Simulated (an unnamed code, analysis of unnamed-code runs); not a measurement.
# The vacancy V_O (site 2) in Li3VO4 (Pmn2_1) at charge +1, part 2 of 2

One charge state (+1) of a vacancy in Li3VO4 (Pmn2_1), run in a cell of 64 host atoms with 1 O taken out.

unnamed code; plane-wave PAW DFT, LDA; relaxation and single points of a defect supercell at fixed charge in a uniform background.

So far: The starting structure; Geometry, LDA.

### Step 2. Geometry, LDA (continued)

Level of this step: plane-wave PAW DFT, LDA; relaxation of all atoms of a defect supercell at fixed charge in a uniform background (unnamed code).

Relaxation path:

```csv
step,energy less that of the first step (eV),largest force component (eV/Å)
1,0.0000,6.5069
2,-2.8098,2.8286
3,-3.8333,0.8002
4,-3.9548,0.1238
5,-3.9672,0.0760
6,-3.9757,0.0259
7,-3.9762,0.0052
```

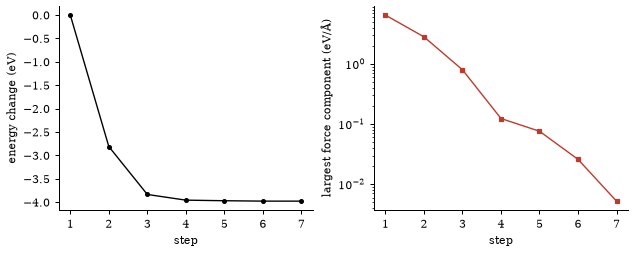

Energy and largest force along the relaxation.

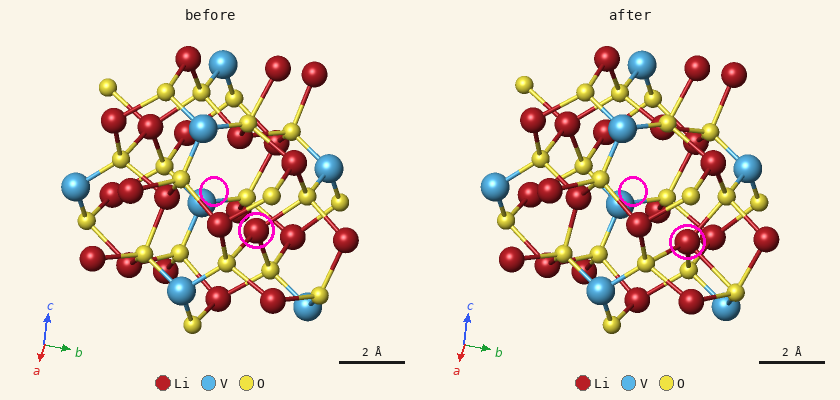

Before and after: the atoms that start within 5 Å of the centre. Li20, which moves most, is ringed if it is among them. A ring with no atom in it marks the empty centre.

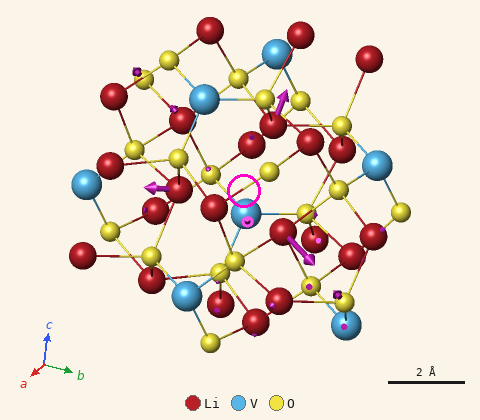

Displacements in the relaxation from the typed sites near the centre, exaggerated, the mean shift taken out; the longest in the cell stands for 0.55 Å. A ring marks the centre wherever it is empty.

The atoms that moved most (Å, from the sites as typed, ahead of the random displacement, the mean shift of all atoms taken out):

```csv
atom,dx,dy,dz,length
Li20,0.000,0.049,0.546,0.549
Li5,-0.240,0.167,-0.095,0.308
Li10,0.240,0.167,-0.094,0.307
V30,0.000,-0.172,-0.039,0.177
O54,0.000,0.000,-0.133,0.133
Li17,0.000,0.032,-0.103,0.108
Li8,-0.046,0.030,0.020,0.058
Li11,0.046,0.030,0.020,0.058
```

The largest force component ends at 0.0052 eV/Å, within the tolerance of 0.01 eV/Å. The energy fell by 3.98 eV, counted from the randomly displaced start.

Neighbours of the ideal centre at the end:

```csv
atom,distance (Å)
V30,1.889
Li5,2.215
Li10,2.226
Li20,2.486
O62,2.749
O45,2.841
O50,2.848
Li17,2.995
```

### Step 3. Single point

This run also reports how far each state near the gap is spread, and the spin density at the nuclei.

Contents of qp1_M1.point/input.yaml:

```yaml
crystal:
  checkpoint: "../qp1_M1.relax_smeared.run"
  host: checkpoint
total_charge: 1
basis:
  ecutwfc: 420
  xc_grid: 2
hamiltonian:
  xc: lda
kpoints:
  mp_grid: { grid: [1, 1, 1] }
magnetization:
  spin_polarized: true
  initial_magnetization: 1
  spin_locking: { lock_magnetization: hard }
scf:
  occupations: { method: fermi_dirac, width: 0.01 }
  max_iter: 100
output:
  forces: true
  eigenvalues: true
  charged_corrections:
    epsilon: [3.25, 3.13, 3.33]
    static_epsilon: [6.65, 6.29, 7.7]
    defect_position: [0.372657, 0.555013, 0.317644]
  eigenstates: { localisation: true }
  populations: true
  efg: {}
  band_densities: [{ bands: [v1, v1] }, { bands: [c1, c1] }]
  write_density: true
  write_potential: true
  volumetric_format: npy
  elf: true
checkpoint:
  write: "../qp1_M1.point.run"
  compress: false
  write_wavefunctions: false
  write_every: 100000
```

The run is started by

```
$ dft run input.yaml --threads 4 --pin off --max-ram 7536MiB --backend cpu --events-out ev --progress --plain --runs-dir out
```

Numbers of over 12 decimals in the logs are rounded to 6 here.

The program printed:

```text
[...]
crystal.checkpoint: the structure is that of <dir>, a `relax` run, at its step 7: its result, under lda at a charge of 1 e; 63 atoms read, 1 with a starting moment; this run starts in the magnetic order that was found there; [...]
[...]
Crystal: 63 atoms, lattice volume = 635.003 Å³
Basis set: ecut = 420 eV, 12421 PW (Γ), exchange–correlation on 128×128×128 points (8 copies of the dense FFT grid, shifted against one another)
Bands: 244, of which v1, the nominal top of the filled ones, is band 181 counted from 1 (180 counted from 0)
Symmetry: 1 space group operations
[...]
k-points: 1
[...]
Starting moments: Σ|m| = 1 μB on 1 of 63 sites
[...]
SCF iter   1: F=—  HF=-45025.701277 eV  |F-HF|=—  |Δ(HF+E_count)|=         —  Δρ=4.82e-2 (↑4.82e-2 ↓4.73e-2)  dr2=7.54e1  dr2_m=1.69e-1  M=1.000 μB ∫|m|=1.095 μB  β_m=0.30  ethr=3.10e-3  ⟨swp⟩=5.0  Hψ=1588  notcnv=0  defer=34
[...]
SCF iter  17: F=-45013.662645 eV  HF=-45013.662645 eV  |F-HF|=2.62e-8  |Δ(HF+E_count)|=   1.53e-8  Δρ=1.41e-6 (↑1.33e-6 ↓1.41e-6)  dr2=5.89e-8  dr2_m=1.79e-10  M=1.000 μB ∫|m|=1.177 μB  ethr=2.77e-11  ⟨swp⟩=11.5  Hψ=3405  notcnv=0
SCF 1 converged in 17 iterations: F = -45013.662645 eV  dr2 = 5.89e-8
[...]
SCF converged after 17 iterations
[...]
Magnetization: 1.0000 μB (181.0000 up, 180.0000 down)
Absolute magnetization: 1.1777 μB (∫|ρ↑−ρ↓|, with the PAW one-centre terms)
[...]
Per-site moments (μB) at R_I (Å): [(5.030661201005866e-5, 0.785067), (-7.937231933291012e-5, 0.784274), (-9.405442591359936e-5, 0.784700), [... 60 left out ...]
Free energy (F): -45013.662645 eV
[...]
Internal energy: -45013.662645 eV  (E = F + TS)
E sigma→0 (E₀):  -45013.662645 eV
Fermi energy:    5.635302 (↑ 5.881062, ↓ 4.650376) eV
[...]
--- Forces (eV/Å), atoms counted from 1 ---
  atom   1  Li     0.00039306    -0.00038157     0.00043754
  atom   2  Li    -0.00001400     0.00100668     0.00076400
  [... 2 atoms left out ...]
  atom   5  Li     0.00042605    -0.00086172    -0.00020745
  [... 4 atoms left out ...]
  atom  10  Li    -0.00016460    -0.00054100    -0.00063878
  [... 6 atoms left out ...]
  atom  17  Li    -0.00007337    -0.00016928     0.00522630
  [... 2 atoms left out ...]
  atom  20  Li     0.00003638     0.00293067     0.00139602
  [... 9 atoms left out ...]
  atom  30  V     -0.00060076     0.00182043    -0.00363922
  [... 6 atoms left out ...]
  atom  37  O     -0.00097544    -0.00019956     0.00023899
  [... 7 atoms left out ...]
  atom  45  O     -0.00030474    -0.00179790     0.00135868
  [... 4 atoms left out ...]
  atom  50  O      0.00056750    -0.00197630     0.00153380
  [... 10 atoms left out ...]
  atom  61  O      0.00006783    -0.00115169    -0.00273993
  atom  62  O      0.00001158     0.00174179     0.00496002
  [... 1 atom left out ...]
  max |Σ_I F_I| component: 5.53e-5 eV/Å
--- PAW observables at the nuclei: V_zz in 10²¹ V/m², potentials from the cell's mean, atoms counted from 1 ---
  [... 8 lines on atoms farther from the defect left out ...]
  atom   5  Li V_zz =    +0.365016   η = 0.1661   by run symmetry: allowed
            electrostatic potential = -167.150674 V   contact ρ = 91.517231 e/Å³   contact ρ_s (e/Å³): all electrons +0.008137, valence +0.007885
  [... 8 lines on atoms farther from the defect left out ...]
  atom  10  Li V_zz =    +0.364897   η = 0.1665   by run symmetry: allowed
[...]
atom  17  Li V_zz =    -0.101517   η = 0.7749   by run symmetry: allowed
[...]
atom  20  Li V_zz =    +0.271292   η = 0.6044   by run symmetry: allowed
[...]
atom  30  V  V_zz =   +12.453070   η = 0.1937   by run symmetry: allowed
[...]
atom  37  O  V_zz =    +1.445284   η = 0.4245   by run symmetry: allowed
[...]
atom  45  O  V_zz =    +3.768981   η = 0.3398   by run symmetry: allowed
[...]
atom  50  O  V_zz =    +3.769178   η = 0.3396   by run symmetry: allowed
[...]
atom  61  O  V_zz =    +1.888800   η = 0.5588   by run symmetry: allowed
[...]
atom  62  O  V_zz =    +3.954547   η = 0.4795   by run symmetry: allowed
[...]
F Makov-Payne    = n/a  (the rows are of the electrons' constant alone; dft place-levels tells what screens the charge)
[...]
--- Band table (eV) ---
[...]
--- Löwdin populations: 63 sites ---
  site symbol       q [e]    m [muB]
     0     Li      2.2649     0.0002
     1     Li      2.2664     0.0015
  [... 2 atoms left out ...]
     4     Li      2.2555     0.0216
  [... 4 atoms left out ...]
     9     Li      2.2555     0.0216
  [... 6 atoms left out ...]
    16     Li      2.2699     0.0053
  [... 2 atoms left out ...]
    19     Li      2.2537     0.0120
  [... 9 atoms left out ...]
    29      V     11.8598     0.9026
  [... 6 atoms left out ...]
    36      O      6.8148     0.0049
  [... 7 atoms left out ...]
    44      O      6.7524    -0.0159
  [... 4 atoms left out ...]
    49      O      6.7524    -0.0160
  [... 10 atoms left out ...]
    60      O      6.7924     0.0056
    61      O      6.7453    -0.0238
  [... 1 atom left out ...]
  spilling = 0.006344 (of n_electrons = 361.000000)
--- Band densities, each state counted as filled ---
  window                                       electrons  max residual (eV)  cut levels
  bands: [v1, v1]                    1.000000 + 1.000000             1.2e-5           0
  bands: [c1, c1]                    1.000000 + 1.000000             1.0e-5           0
```

It took 28 s on 4 threads of Arm Neoverse V1, shared host; peak memory 1.2 GiB; 1.7 min of CPU time.

Reading the cycles: dr2 is the Hartree energy of the density residual (eV), the measure of convergence; HF is the Harris–Foulkes estimate of the energy, which meets the free energy F at convergence.

From eigenstates.tsv, first k-point; energies on the run's zero. The participation number counts the atoms that a state is spread over, of 63; bands count from 0.

```csv
spin,band,energy (eV),occupation,participation,largest share on,share
down,174,2.999,1.00,20.3,O42,0.09
down,175,3.031,1.00,23.6,O53,0.10
down,176,3.034,1.00,26.9,O42,0.06
down,177,3.104,1.00,18.9,O49,0.11
down,178,3.134,1.00,18.6,O53,0.13
down,179,3.142,1.00,24.1,O46,0.09
down,180,6.155,0.00,2.3,V30,0.65
down,181,7.032,0.00,1.9,V30,0.71
down,182,7.080,0.00,2.1,V30,0.68
down,183,7.309,0.00,4.6,V31,0.43
down,184,7.312,0.00,4.6,V31,0.44
up,175,3.031,1.00,23.8,O53,0.10
up,176,3.031,1.00,26.6,O42,0.07
up,177,3.103,1.00,18.8,O49,0.11
up,178,3.132,1.00,18.5,O53,0.13
up,179,3.141,1.00,24.1,O46,0.09
up,180,5.116,1.00,2.1,V30,0.68
up,181,6.647,0.00,2.0,V30,0.69
up,182,6.700,0.00,2.0,V30,0.68
up,183,7.303,0.00,5.7,V31,0.36
up,184,7.308,0.00,4.6,V31,0.44
up,185,7.350,0.00,11.3,V31,0.22
```

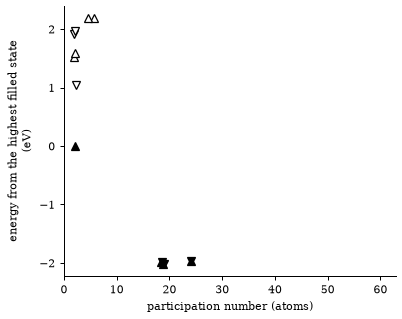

States next to the filling edge at the first k-point: energy against spread. Filled marks are occupied, open marks empty; triangles up and down are the spins.

Under LDA at the zone centre alone, the highest filled state is spin up, spread over 2 of 63 atoms, and the lowest empty one, 1.04 eV above it, is spin down, spread over 2 of 63 atoms.

Löwdin populations of the atoms near the centre, and their excess over far atoms of the same element, which can also hold differences between inequivalent host sites (the log counts sites from 0):

```csv
atom,distance from the centre (Å),electrons,excess
V30,1.89,11.860,0.162
Li5,2.22,2.255,-0.009
Li10,2.23,2.255,-0.009
Li20,2.49,2.254,-0.010
O62,2.75,6.745,-0.049
O45,2.84,6.752,-0.042
O50,2.85,6.752,-0.042
Li17,2.99,2.270,0.006
```

The largest moments in the atoms' spheres: V30 0.43, O62 -0.03, O50 -0.02, O45 -0.02, O61 0.01, O37 0.00 μB.

Isotropic hyperfine couplings from the contact spin densities (Fermi contact term with core polarisation, no dipolar part), the largest:

```csv
atom,isotope,distance from the centre (Å),contact spin density (e/Å³),A (MHz)
V30,51V,1.89,6.30,1099.6
O61,17O,3.06,0.0907,-8.1
V31,51V,4.58,0.0436,7.6
O41,17O,3.09,0.0395,-3.6
O33,17O,3.08,0.0395,-3.5
O37,17O,3.08,0.0361,-3.2
O38,17O,3.10,0.0361,-3.2
O55,17O,5.33,0.0245,-2.2
Li10,7Li,2.23,0.00816,2.1
Li5,7Li,2.22,0.00814,2.1
```

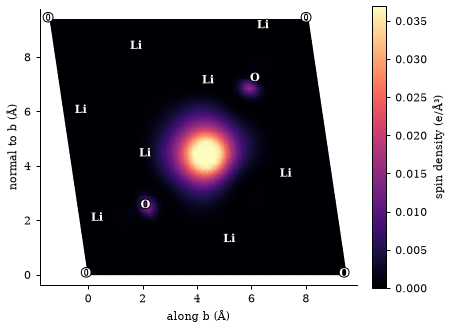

Spin density in the bc plane at fractional x = 0.373, through the centre, with atoms of Li and O within 0.45 Å of it.

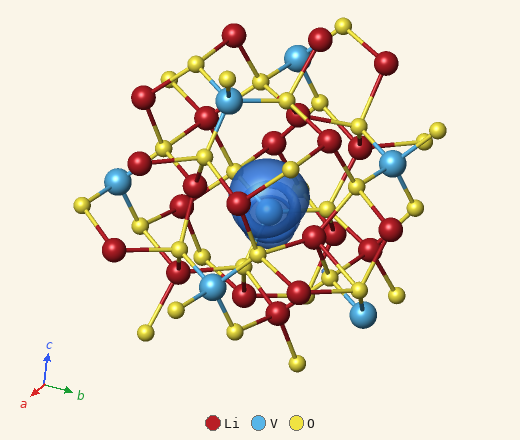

Surface of spin density = 0.023 e/Å³, which holds about 70 % of the integral of its size. Atoms within 5.5 Å of the centre are drawn.

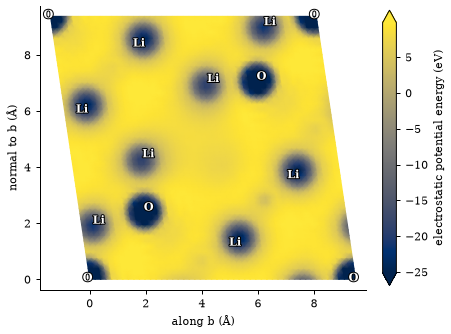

Electrostatic potential energy in the bc plane at fractional x = 0.373, through the centre, with atoms of Li and O within 0.45 Å of it. With pseudopotentials it is smooth inside the atoms' cores, unlike the true potential.

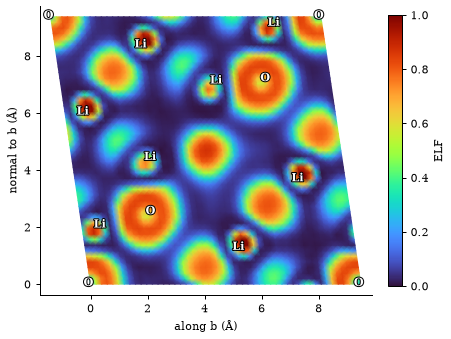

ELF in the bc plane at fractional x = 0.373, through the centre, with atoms of Li and O within 0.45 Å of it. It is the smooth field of the valence electrons, not physical close to the nuclei.

From the caveats of place-levels on the LDA run of this state at the zone centre alone, each cut to its opening words:

- charge +1 (1 μB): its only k-point is the zone centre, where a defect's energies can be off by tenths of an eV or more
- charge +1 (1 μB): the far atoms show a dipole or second moment of the defect's charge, for which the correction takes or leaves out 0.065 eV: further moments aren't read, and [...]
- charge +1 (1 μB): it set out from the moments of a save, which an earlier run chose
- charge +1 (1 μB): flagged: stability check not made

### Step 4. Outcome

- charge: +1
- total moment: 1.00 μB, locked in the input
- energy gained in the first finished relaxation of this state as set up: 3.98 eV, from the randomly displaced start
- largest displacement from the ideal sites: 0.55 Å
- atoms nearest to the centre: V 1.89, Li 2.22, Li 2.23, Li 2.49, O 2.75, O 2.84, O 2.85 Å
- correction by place-levels, image charge and alignment (LDA): 0.19 eV
- highest filled state at the first k-point: spin up, spread over 2 of 63 atoms
- lowest empty state at the first k-point: 1.04 eV above it, spin down, spread over 2 of 63 atoms
- largest contact hyperfine coupling: 1100 MHz (51V, V30)

What this shows: At charge +1 the cell relaxes by 3.98 eV from its start (a figure that depends in part on that start) in its first finished relaxation; after the last one (LDA) atoms stand up to 0.55 Å from the ideal sites; at the first k-point the highest filled state is spread over 2 of 63 atoms and the lowest empty one lies 1.04 eV above it. place-levels (LDA) holds charge +1 at 1 μB, and puts (+1/0) at 2.65 eV above the valence top, with a gap of 4.10 eV. The energy fell by 3.976 eV from the randomly displaced start; against the sites as typed, Li20 ends farthest off, by 0.55 Å, once the mean shift is taken out. Against a neutral run at the same places, place-levels reads the difference in charge as narrow (0.94 Å where it is widest against the cell, wide from 1.24 Å); the carrier so read can be that of either run. Keep in mind: sampling at the zone centre alone can move energies of charged and open-shell states by tenths of an eV or more in cells of this size; LDA makes the gap too small and tends to spread out bound carriers.

[Logs are printed without paths, hosts, clocks, repeated set-up lines and the standing remarks that a program may print on its own settings, such as how far it seeks lower states.]

[Hosts, paths, dates, database ids (printed as entryN), source tags and the programs' standing remarks are cut or masked in the printed files.]

[A defect's name tells the site on which it was built; relaxed atoms can leave that site.]

[For some hosts the program warned that the k-mesh of the response run may be too coarse for force constants and the static dielectric constant; such warnings are not shown here.]
